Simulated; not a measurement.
# The vacancy V_C (C site 1) in SiC (F-43m) at charge +1

Aim: the structure, spin and electronic states of V_C (C site 1) in SiC (F-43m) with charge +1. The model is a cell of 64 host atoms with 1 C taken out.

Main program and level: unnamed code; plane-wave PAW DFT, PBE; relaxation and single points of a defect supercell at fixed charge in a uniform background.

### Step 1. Set-up

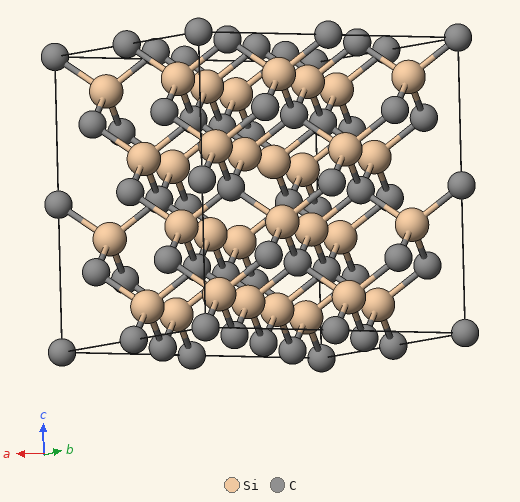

The cell as given, from a free direction (silicon light orange, carbon grey). Bonds to atoms that aren't drawn are left out. Some periodic images of atoms are drawn too.

The cell holds 63 atoms: 32 Si and 31 C. Cell: a = 8.759 Å, b = 8.759 Å, c = 8.759 Å, α = 90.0°, β = 90.0°, γ = 90.0°. It derives from SiC (space group F-43m). Nearest the centre at fractional (0.375, 0.375, 0.375): Si11 at 1.90 Å, Si18 at 1.90 Å, Si33 at 1.90 Å, Si56 at 1.90 Å, C7 at 3.10 Å, C6 at 3.10 Å, C5 at 3.10 Å, C13 at 3.10 Å. The cell carries charge +1.

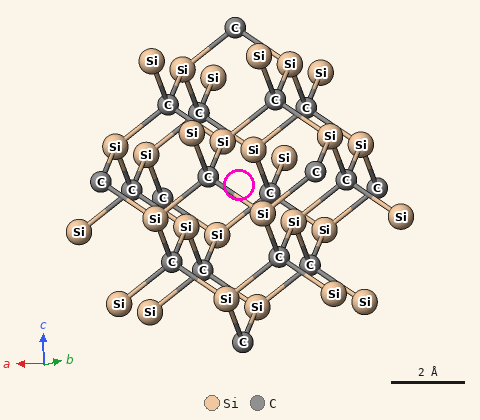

The atoms within 5 Å of the centre. A ring marks the centre wherever it is empty.

Coordinates:

```xyz
63
Lattice="8.7595 0.0000 0.0000 0.0000 0.0000 -8.7595 0.0000 8.7595 0.0000" Properties=species:S:1:pos:R:3 pbc="T T T"
Si    0.0000    0.0000    0.0000
Si    0.0000    2.1899   -2.1899
Si    2.1899    2.1899    0.0000
Si    2.1899    0.0000   -2.1899
C     1.0949    3.2848   -1.0949
C     1.0949    1.0949   -3.2848
C     3.2848    1.0949   -1.0949
Si    0.0000    4.3797    0.0000
Si    0.0000    6.5696   -2.1899
Si    2.1899    6.5696    0.0000
Si    2.1899    4.3797   -2.1899
C     1.0949    7.6645   -1.0949
C     1.0949    5.4747   -3.2848
C     3.2848    5.4747   -1.0949
C     3.2848    7.6645   -3.2848
Si    0.0000    0.0000   -4.3797
Si    0.0000    2.1899   -6.5696
Si    2.1899    2.1899   -4.3797
Si    2.1899    0.0000   -6.5696
C     1.0949    3.2848   -5.4747
C     1.0949    1.0949   -7.6645
C     3.2848    1.0949   -5.4747
C     3.2848    3.2848   -7.6645
Si    0.0000    4.3797   -4.3797
Si    0.0000    6.5696   -6.5696
Si    2.1899    6.5696   -4.3797
Si    2.1899    4.3797   -6.5696
C     1.0949    7.6645   -5.4747
C     1.0949    5.4747   -7.6645
C     3.2848    5.4747   -5.4747
C     3.2848    7.6645   -7.6645
Si    4.3797    0.0000    0.0000
Si    4.3797    2.1899   -2.1899
Si    6.5696    2.1899    0.0000
Si    6.5696    0.0000   -2.1899
C     5.4747    3.2848   -1.0949
C     5.4747    1.0949   -3.2848
C     7.6645    1.0949   -1.0949
C     7.6645    3.2848   -3.2848
Si    4.3797    4.3797    0.0000
Si    4.3797    6.5696   -2.1899
Si    6.5696    6.5696    0.0000
Si    6.5696    4.3797   -2.1899
C     5.4747    7.6645   -1.0949
C     5.4747    5.4747   -3.2848
C     7.6645    5.4747   -1.0949
C     7.6645    7.6645   -3.2848
Si    4.3797    0.0000   -4.3797
Si    4.3797    2.1899   -6.5696
Si    6.5696    2.1899   -4.3797
Si    6.5696    0.0000   -6.5696
C     5.4747    3.2848   -5.4747
C     5.4747    1.0949   -7.6645
C     7.6645    1.0949   -5.4747
C     7.6645    3.2848   -7.6645
Si    4.3797    4.3797   -4.3797
Si    4.3797    6.5696   -6.5696
Si    6.5696    6.5696   -4.3797
Si    6.5696    4.3797   -6.5696
C     5.4747    7.6645   -5.4747
C     5.4747    5.4747   -7.6645
C     7.6645    5.4747   -5.4747
C     7.6645    7.6645   -7.6645
```

The host's dielectric constants go in as inputs: 7.00 for the electrons alone, 10.39 with the ions, from a response run on this crystal (DFPT, PBE) at that run's own cell.

The cell's shortest repeat is 8.8 Å.

The run is spin-polarised, with the moment locked to 1 μB.

### Step 2. Relaxation, PBE

Each atom starts 0.05 Å or so off its site in a random direction: a symmetric start keeps its symmetry, and would miss off-centre moves and Jahn–Teller distortions. Forces are taken at the zone centre alone. The cell holds 1 electron fewer than the neutral one, with a uniform background that keeps it neutral on the whole. The electron count is odd, so at least one spin is unpaired; this run locks the moment at 1 μB.

Input file qp1_M1.relax_smeared/input.yaml:

```yaml
crystal:
  lattice:
    - [4.37973038, 0.0, 0.0]
    - [0.0, 0.0, -4.37973038]
    - [0.0, 4.37973038, 0.0]
  atoms:
    - { symbol: Si, position: [0.0, 0.0, 0.0] }
    - { symbol: Si, position: [0.0, 0.5, 0.5] }
    - { symbol: Si, position: [0.5, 0.0, 0.5] }
    - { symbol: Si, position: [0.5, 0.5, 0.0] }
    - { symbol: C, position: [0.25, 0.25, 0.75] }
    - { symbol: C, position: [0.25, 0.75, 0.25] }
    - { symbol: C, position: [0.75, 0.25, 0.25] }
    - { symbol: C, position: [0.75, 0.75, 0.75] }
  supercell: [2, 2, 2]
  defects: [{ vacancy: 7 }]
total_charge: 1
basis:
  ecutwfc: 420
  xc_grid: 2
hamiltonian:
  xc: pbe
kpoints:
  mp_grid: { grid: [1, 1, 1] }
magnetization:
  spin_polarized: true
  initial_magnetization: 1
  spin_locking: { lock_magnetization: hard }
scf:
  occupations: { method: fermi_dirac, width: 0.01 }
  max_iter: 60
output:
  forces: true
  charged_corrections: { epsilon: 7.0, static_epsilon: 10.39 }
relax:
  f_tol: 0.01
  max_steps: 80
  random_displacement: { amplitude: 0.05, seed: 2103 }
checkpoint:
  write: "../qp1_M1.relax_smeared.run"
  compress: false
  write_wavefunctions: true
  write_every: 100000
```

Started as:

```console
$ dft run input.yaml --threads 4 --pin off --max-ram 9420MiB --backend cpu --events-out ev --progress --plain --runs-dir out
```

Numbers of over 12 decimals in the logs are rounded to 6 here.

What it wrote:

```text
[... repeated set-up lines and file paths are left out, and long positions are rounded to six places ...]
Engine: dft, aarch64-unknown-linux-gnu
Pseudopotentials: kind: paw
Pseudopotential: Si, paw, valence charge 4, recommended cutoff 420 eV (normal), Si.paw
Pseudopotential: C, paw, valence charge 4, recommended cutoff 420 eV (normal), C.paw
Functional definition: PBE
  parameter kappa = 0.804
  parameter beta = 0.066725
  exchange = pbe_x(kappa = kappa, mu = beta*pi^2/3)
  correlation = pbe_c(beta = beta)
Crystal: 63 atoms, lattice volume = 672.097 Å³
Basis set: ecut = 420 eV, 13205 PW (Γ), exchange–correlation on 120×120×120 points (8 copies of the dense FFT grid, shifted against one another)
Bands: 189, of which v1, the nominal top of the filled ones, is band 126 counted from 1 (125 counted from 0)
Symmetry: 1 space group operations
k-points: 1
Non-local potential: Si, projectors of the file, l = 0: 2, l = 1: 2, l = 2: 2
Non-local potential: C, projectors of the file, l = 0: 2, l = 1: 2, l = 2: 1
PAW form: soft (Blöchl's): semilocal exchange-correlation on the pseudo side does not see the compensation charge
PAW one-centre angular grid: Si, 110 points (default); XC on 64 Gauss nodes
PAW one-centre angular grid: C, 110 points (default); XC on 64 Gauss nodes
Initial density: superposition of atomic densities (chi_scale 0.1, normalization cell)
Starting moments: Σ|m| = 1 μB on 63 of 63 sites
Initial wavefunctions: pseudopotential atomic-orbital guess
Functional: x = pbe(κ = 0.804, μ = 0.219515), c = pbe(β = 0.066725)
SCF iter   1: F=—  HF=-28199.330993 eV  |F-HF|=—  |Δ(HF+E_count)|=         —  Δρ=7.65e-2 (↑7.54e-2 ↓7.65e-2)  dr2=2.04e2  dr2_m=9.78e-3  M=1.000 μB ∫|m|=1.002 μB  β_m=0.30  ethr=3.10e-3  ⟨swp⟩=6.0  Hψ=1730  notcnv=0  defer=32
preconditioner: auto → Resta (q_TF=auto, 2.315 Å⁻¹)  ε∞=4.2  [insulator: Δε(μ)=0.115 eV  Ē_g=12.637 eV  σ=0.010 eV  W_gap=0.99  n_scr=146 (ndim 8)  ℏωp=22.7 eV  f_vac=0.000  D(μ)=0.65/eV (n_scr^D=0)  ε∞_Penn≈4.2]
spin=Collinear: Resta preconditioning applied to the charge; magnetization (m = ρ↑ − ρ↓) channel mixes plain (no charge-response kernel on spin).
SCF iter   2: F=—  HF=-28155.972044 eV  |F-HF|=—  |Δ(HF+E_count)|=    4.34e1  Δρ=4.19e-2 (↑4.10e-2 ↓4.19e-2)  dr2=5.97e1  dr2_m=5.67e-3  M=1.000 μB ∫|m|=1.015 μB  β_m=0.47  ethr=3.10e-3  ⟨swp⟩=3.0  Hψ=708  notcnv=0  defer=115
SCF iter   3: F=—  HF=-28139.522017 eV  |F-HF|=—  |Δ(HF+E_count)|=    1.65e1  Δρ=1.15e-2 (↑1.14e-2 ↓1.15e-2)  dr2=2.56e0  dr2_m=2.83e-3  M=1.000 μB ∫|m|=1.169 μB  β_m=0.73  ethr=3.10e-3  ⟨swp⟩=3.5  Hψ=623  notcnv=0  defer=116
SCF iter   4: F=—  HF=-28139.410280 eV  |F-HF|=—  |Δ(HF+E_count)|=   1.12e-1  Δρ=3.02e-3 (↑3.02e-3 ↓2.77e-3)  dr2=8.98e-1  dr2_m=1.33e-3  M=1.000 μB ∫|m|=1.199 μB  β_m=0.62  ethr=1.02e-3  ⟨swp⟩=3.5  Hψ=552  notcnv=0  defer=110
SCF iter   5: F=—  HF=-28139.290551 eV  |F-HF|=—  |Δ(HF+E_count)|=   1.20e-1  Δρ=1.09e-3 (↑1.09e-3 ↓1.06e-3)  dr2=8.34e-2  dr2_m=2.48e-4  M=1.000 μB ∫|m|=1.208 μB  β_m=0.81  ethr=3.58e-4  ⟨swp⟩=3.5  Hψ=390  notcnv=0  defer=110
SCF iter   6: F=—  HF=-28139.288490 eV  |F-HF|=—  |Δ(HF+E_count)|=   2.06e-3  Δρ=2.76e-4 (↑2.62e-4 ↓2.76e-4)  dr2=1.84e-3  dr2_m=1.08e-5  M=1.000 μB ∫|m|=1.212 μB  β_m=0.86  ethr=3.32e-5  ⟨swp⟩=3.5  Hψ=456  notcnv=0  defer=110
SCF iter   7: F=—  HF=-28139.289236 eV  |F-HF|=—  |Δ(HF+E_count)|=   7.46e-4  Δρ=1.17e-4 (↑1.17e-4 ↓1.15e-4)  dr2=5.61e-4  dr2_m=1.18e-6  M=1.000 μB ∫|m|=1.213 μB  β_m=0.80  ethr=7.34e-7  ⟨swp⟩=2.0  Hψ=644  notcnv=0  defer=110
SCF iter   8: F=—  HF=-28139.289209 eV  |F-HF|=—  |Δ(HF+E_count)|=   2.66e-5  Δρ=1.98e-5 (↑1.98e-5 ↓1.89e-5)  dr2=8.47e-6  dr2_m=4.49e-8  M=1.000 μB ∫|m|=1.213 μB  β_m=0.86  ethr=2.24e-7  ⟨swp⟩=2.0  Hψ=493  notcnv=0  defer=110
SCF iter   9: F=—  HF=-28139.289212 eV  |F-HF|=—  |Δ(HF+E_count)|=   2.17e-6  Δρ=7.74e-6 (↑7.74e-6 ↓7.39e-6)  dr2=2.52e-6  dr2_m=8.24e-9  M=1.000 μB ∫|m|=1.213 μB  β_m=0.77  ethr=9.96e-10  ⟨swp⟩=4.0  Hψ=1039  notcnv=0
SCF iter  10: F=-28139.289211 eV  HF=-28139.289211 eV  |F-HF|=6.27e-8  |Δ(HF+E_count)|=   3.74e-7  Δρ=1.61e-6 (↑1.61e-6 ↓1.49e-6)  dr2=1.15e-7  dr2_m=1.55e-9  M=1.000 μB ∫|m|=1.213 μB  ethr=9.96e-10  ⟨swp⟩=3.0  Hψ=874  notcnv=0
SCF 1 converged in 10 iterations: F = -28139.289211 eV  dr2 = 1.15e-7
  greatest PAW one-centre occupation: 0.657 electrons in one spin orbital (limit 2), on the C atom at site 5 (counted from 0), in its partial waves of l = 0
relax step   1: F+E_penalty+E_count = -28139.28921112 eV  Δ(F+E_penalty+E_count) = +0.000e0 eV  max|allowed force component| = 1.850e0 eV/Å  Δτ_max = 0.0000 Å  (10 SCF iters, dr2 threshold 2.50e-6 eV, accepted)
[... the SCF cycles and remarks between the steps are left out from here to the last step ...]
relax step   2: F+E_penalty+E_count = -28141.12886613 eV  Δ(F+E_penalty+E_count) = -1.840e0 eV  max|allowed force component| = 1.144e0 eV/Å  Δτ_max = 0.1618 Å  (6 SCF iters, dr2 threshold 1.00e-4 eV, accepted)
relax step   3: F+E_penalty+E_count = -28141.79735102 eV  Δ(F+E_penalty+E_count) = -6.685e-1 eV  max|allowed force component| = 1.445e-1 eV/Å  Δτ_max = 0.0529 Å  (6 SCF iters, dr2 threshold 8.18e-5 eV, accepted)
relax step   4: F+E_penalty+E_count = -28141.67557252 eV  Δ(F+E_penalty+E_count) = +1.218e-1 eV  max|allowed force component| = 5.672e-1 eV/Å  Δτ_max = 0.0255 Å  (7 SCF iters, dr2 threshold 1.31e-6 eV, rejected (line search))
relax step   5: F+E_penalty+E_count = -28141.80748971 eV  Δ(F+E_penalty+E_count) = -1.014e-2 eV  max|allowed force component| = 3.974e-2 eV/Å  Δτ_max = 0.0124 Å  (8 SCF iters, accepted)
relax step   6: F+E_penalty+E_count = -28141.73793610 eV  Δ(F+E_penalty+E_count) = +6.955e-2 eV  max|allowed force component| = 3.689e-1 eV/Å  Δτ_max = 0.0159 Å  (8 SCF iters, rejected (line search))
relax step   7: F+E_penalty+E_count = -28141.80823186 eV  Δ(F+E_penalty+E_count) = -7.422e-4 eV  max|allowed force component| = 1.796e-2 eV/Å  Δτ_max = 0.0058 Å  (8 SCF iters, accepted)
SCF iter   1: F=—  HF=-28141.808500 eV  |F-HF|=—  |Δ(HF+E_count)|=         —  Δρ=5.67e-5 (↑5.67e-5 ↓5.63e-5)  dr2=7.42e-5  dr2_m=1.00e-6  M=1.000 μB ∫|m|=1.209 μB  β_m=0.30  ethr=7.22e-7  ⟨swp⟩=5.0  Hψ=884  notcnv=0  defer=110
SCF iter   2: F=—  HF=-28141.808368 eV  |F-HF|=—  |Δ(HF+E_count)|=   1.32e-4  Δρ=4.05e-5 (↑4.05e-5 ↓3.90e-5)  dr2=3.41e-5  dr2_m=7.11e-7  M=1.000 μB ∫|m|=1.209 μB  β_m=0.62  ethr=2.96e-8  ⟨swp⟩=1.0  Hψ=436  notcnv=0  defer=110
SCF iter   3: F=—  HF=-28141.808365 eV  |F-HF|=—  |Δ(HF+E_count)|=   3.11e-6  Δρ=9.29e-6 (↑9.29e-6 ↓6.33e-6)  dr2=1.28e-6  dr2_m=1.15e-7  M=1.000 μB ∫|m|=1.209 μB  β_m=0.70  ethr=1.36e-8  ⟨swp⟩=2.0  Hψ=482  notcnv=0  defer=110
SCF iter   4: F=—  HF=-28141.808366 eV  |F-HF|=—  |Δ(HF+E_count)|=   5.73e-7  Δρ=4.01e-6 (↑4.01e-6 ↓1.75e-6)  dr2=2.49e-7  dr2_m=2.38e-8  M=1.000 μB ∫|m|=1.209 μB  β_m=0.85  ethr=5.12e-10  ⟨swp⟩=2.0  Hψ=494  notcnv=0  defer=110
iter 5 did not close the SCF: its close was put off for a magnetic moment that had not settled (scf_convergence_deferred on its scf_iter line)
SCF iter   5: F=-28141.808366 eV  HF=-28141.808366 eV  |F-HF|=2.84e-9  |Δ(HF+E_count)|=   1.15e-7  Δρ=8.21e-7 (↑8.21e-7 ↓6.34e-7)  dr2=1.58e-8  dr2_m=5.17e-10  M=1.000 μB ∫|m|=1.209 μB  β_m=0.92  ethr=3.98e-11  ⟨swp⟩=4.0  Hψ=980  notcnv=0
SCF iter   6: F=-28141.808366 eV  HF=-28141.808366 eV  |F-HF|=1.68e-9  |Δ(HF+E_count)|=   2.72e-9  Δρ=2.83e-7 (↑2.76e-7 ↓2.83e-7)  dr2=2.82e-9  dr2_m=1.05e-11  M=1.000 μB ∫|m|=1.209 μB  ethr=6.31e-12  ⟨swp⟩=1.0  Hψ=905  notcnv=0
SCF 8 converged in 6 iterations: F = -28141.808366 eV  dr2 = 2.82e-9
relax step   8: F+E_penalty+E_count = -28141.80836569 eV  Δ(F+E_penalty+E_count) = -1.338e-4 eV  max|allowed force component| = 3.923e-3 eV/Å  Δτ_max = 0.0034 Å  (6 SCF iters, accepted)
NSCF: frozen V_eff on 1 k-points
the band table was solved once a step of the walk had ended and its energy, with any forces and stress, was formed, with the checks that follow a solve (2053 applications of the Hamiltonian). They found nothing against the state; [...]
SCF converged after 6 iterations
Stability checked in part: among states of this total moment the steps that led to this state did not find it unstable. No probe was made; neither looks for a lower state of another moment (fixed_total_moment; see scf.lower_state_search)
Magnetization: 1.0000 μB (126.0000 up, 125.0000 down)
Absolute magnetization: 1.2121 μB (∫|ρ↑−ρ↓|, with the PAW one-centre terms)
Spin contamination: 0.0019 ħ² per cell (⟨S²⟩ above its minimum at these occupations)
Per-site moments (μB) at R_I (Å): [(0.00319087, 0.779065), (0.00326275, 0.777467), (0.00314752, 0.777213), [... 60 left out ...]
Free energy (F): -28141.808366 eV
Harris-Foulkes:  -28141.808366 eV  (|F-HF|=1.68e-9)
Internal energy: -28141.808327 eV  (E = F + TS)
E sigma→0 (E₀):  -28141.808346 eV
Entropy (-TS):   -0.000039 eV (-0.001 meV/atom)
Fermi energy:    10.564602 (↑ 10.564636, ↓ 9.858943) eV
--- Per-component energies (eV) ---
  E_band       = 839.914173
  E_kinetic    = 4214.864676
  E_local      = -3503.708187  (includes V_loc(G=0)·N_el)
  E_nonlocal   = 1618.693023
  E_hartree    = 1103.262936
  E_xc         = -3304.854557
  E_vxc        = -3410.285631  (∫ρ·V_xc dr)
  E_paw        = -19485.261607  (= ΣΔE_a)
  E_vpaw       = -286.175786  (= ΣTr[D̂ρ^β])
  E_aug_tail   = 0.000368  (compensation charges beyond the density's cutoff)
  E_ewald      = -8784.804979
  E_smearing   = -0.000039  (= −TS)
  E_closure    = 0.000000  (closes the sum)
  E_deformation_potential = 17.623003  (in the stress; not in F)
  Σ components = -28141.808366   (vs F -28141.808366, Δ=0.00e0)
--- Forces (eV/Å), atoms counted from 1 ---
  atom   1  Si     0.00081942     0.00052971     0.00183592
  atom   2  Si     0.00067951     0.00020375     0.00030583
  [... 2 atoms left out ...]
  atom   5  C     -0.00111637    -0.00135756    -0.00097406
  atom   6  C     -0.00007817     0.00076107     0.00080108
  [... 4 atoms left out ...]
  atom  11  Si    -0.00063891     0.00100803    -0.00024204
  [... 1 atom left out ...]
  atom  13  C      0.00077841    -0.00077017     0.00101404
  atom  14  C     -0.00052163     0.00070185    -0.00004853
  [... 3 atoms left out ...]
  atom  18  Si     0.00106848     0.00032394    -0.00064625
  [... 3 atoms left out ...]
  atom  22  C     -0.00180386    -0.00024377     0.00131058
  [... 7 atoms left out ...]
  atom  30  C      0.00014669     0.00074005    -0.00226988
  [... 2 atoms left out ...]
  atom  33  Si     0.00332657    -0.00258131     0.00271065
  [... 22 atoms left out ...]
  atom  56  Si    -0.00249729    -0.00134528     0.00139381
  [... 7 atoms left out ...]
  max |Σ_I F_I| component: 1.94e-5 eV/Å
--- Charged-cell corrections in eV (Makov–Payne, q = +1.000 e, ε = 10.390) ---
  F (periodic)     = -28141.808366  (uncorrected; the corrections below are reported, never added to it)
  E_corr1          = +0.224457  (monopole, q²α_M/2εL)
  F Makov-Payne    = -28141.583908  (F + E_corr1; no measured alignment; for a localised charge, not one spread in a band: unchecked)
  no potential alignment in this run, which stands beside a crystal: run the host's input off dft write-host-input, and read the two finished runs by dft place-levels (neither reads a slab, a wire or a sheet, whose cell leaves a vacuum)
--- Band table (eV) ---
  k-point 0 ↑: bands = ["-6.0753", "-4.5995", "-4.5605", "-4.5439", [... 181 left out ...] "17.7784", "17.7787", "17.7987", "17.9441"]
  k-point 0 ↓: bands = ["-6.0522", "-4.5744", "-4.5320", "-4.5318", [... 181 left out ...] "17.8162", "17.8306", "17.8430", "18.0216"]
--- Relaxed structure (8 steps of the walk, 6 accepted, 0 SCFs on fresh bases) ---
  F+E_penalty+E_count = -28141.80836569 eV   max|allowed force component| = 3.923e-3 eV/Å
  atoms:
    - { symbol: Si, position: [-0.000753, 0.000432, -0.001030] }
    - { symbol: Si, position: [-0.001978, 0.249585, 0.250636] }
    [... 2 atoms left out ...]
    - { symbol: C, position: [0.125746, 0.125376, 0.373632] }
    - { symbol: C, position: [0.125443, 0.373703, 0.125155] }
    [... 4 atoms left out ...]
    - { symbol: Si, position: [0.241477, 0.240962, 0.508563] }
    [... 1 atom left out ...]
    - { symbol: C, position: [0.125447, 0.376628, 0.624598] }
    - { symbol: C, position: [0.376416, 0.125385, 0.624298] }
    [... 3 atoms left out ...]
    - { symbol: Si, position: [0.241463, 0.509362, 0.241176] }
    [... 3 atoms left out ...]
    - { symbol: C, position: [0.376421, 0.624945, 0.125455] }
    [... 7 atoms left out ...]
    - { symbol: C, position: [0.373911, 0.624928, 0.624302] }
    [... 2 atoms left out ...]
    - { symbol: Si, position: [0.508801, 0.241008, 0.241232] }
    [... 22 atoms left out ...]
    - { symbol: Si, position: [0.508895, 0.509394, 0.508606] }
    [... 7 atoms left out ...]
```

Elapsed: 37 s, on 4 threads of Arm Neoverse V2, shared host; peak memory 1 GiB; 2.4 min of CPU time.

Step by step:

| step | energy less that of the first step (eV) | largest force component (eV/Å) |
| --- | --- | --- |
| 1 | 0.0000 | 1.8496 |
| 2 | -1.8397 | 1.1440 |
| 3 | -2.5081 | 0.1445 |
| 4 | -2.3864 | 0.5672 |
| 5 | -2.5183 | 0.0397 |
| 6 | -2.4487 | 0.3689 |
| 7 | -2.5190 | 0.0180 |
| 8 | -2.5192 | 0.0039 |

Relaxation steps 4, 6 were tried and not accepted.

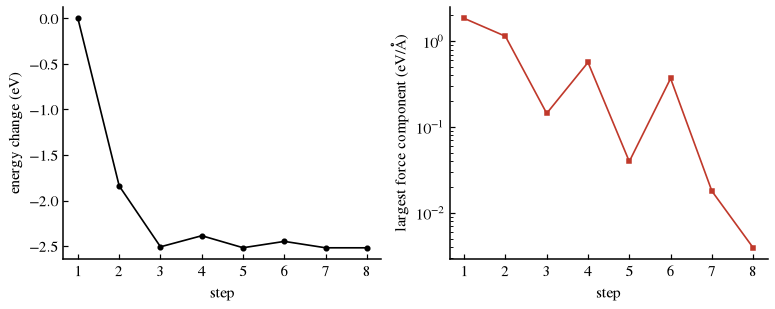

Energy and largest force along the relaxation.

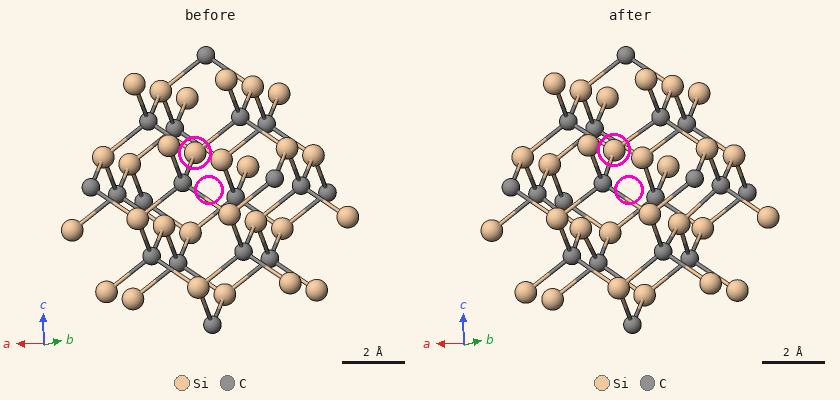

Before and after: the atoms that start within 5 Å of the centre. Si56, which moves most, is ringed if it is among them. A ring with no atom in it marks the empty centre.

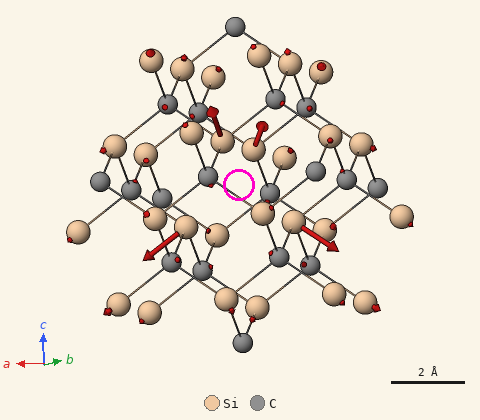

Displacements in the relaxation from the typed sites near the centre, exaggerated, the mean shift taken out; the longest in the cell stands for 0.14 Å. A ring marks the centre wherever it is empty.

The atoms that moved most (Å, from the sites as typed, ahead of the random displacement, the mean shift of all atoms taken out):

| atom | dx | dy | dz | length |
| --- | --- | --- | --- | --- |
| Si56 | 0.076 | 0.076 | -0.081 | 0.135 |
| Si18 | -0.076 | -0.076 | -0.081 | 0.135 |
| Si11 | -0.076 | 0.076 | 0.081 | 0.134 |
| Si33 | 0.076 | -0.076 | 0.080 | 0.134 |
| Si58 | 0.014 | 0.014 | -0.022 | 0.030 |
| Si9 | -0.014 | 0.014 | 0.022 | 0.030 |
| Si16 | -0.014 | -0.014 | -0.022 | 0.029 |
| Si35 | 0.014 | -0.014 | 0.022 | 0.029 |

The largest force component ends at 0.0039 eV/Å, within the tolerance of 0.01 eV/Å. The energy fell by 2.52 eV, counted from the randomly displaced start.

Neighbours of the ideal centre at the end:

```
atom  distance (Å)
Si11         2.029
Si33         2.031
Si18         2.032
Si56         2.032
  C5         3.090
 C14         3.090
 C13         3.092
  C7         3.092
 C20         3.092
 C36         3.092
 C30         3.092
  C6         3.093
 C45         3.094
 C22         3.094
 C52         3.094
 C37         3.095
```

(Part 1 of 2 ends here.)

[Logs are printed without paths, hosts, clocks, repeated set-up lines and the standing remarks that a program may print on its own settings, such as how far it seeks lower states.]

[Hosts, paths, dates, database ids (printed as entryN), source tags and the programs' standing remarks are cut or masked in the printed files.]

[A defect's name tells the site on which it was built; relaxed atoms can leave that site.]

[For some hosts the program warned that the k-mesh of the response run may be too coarse for force constants and the static dielectric constant; such warnings are not shown here.]
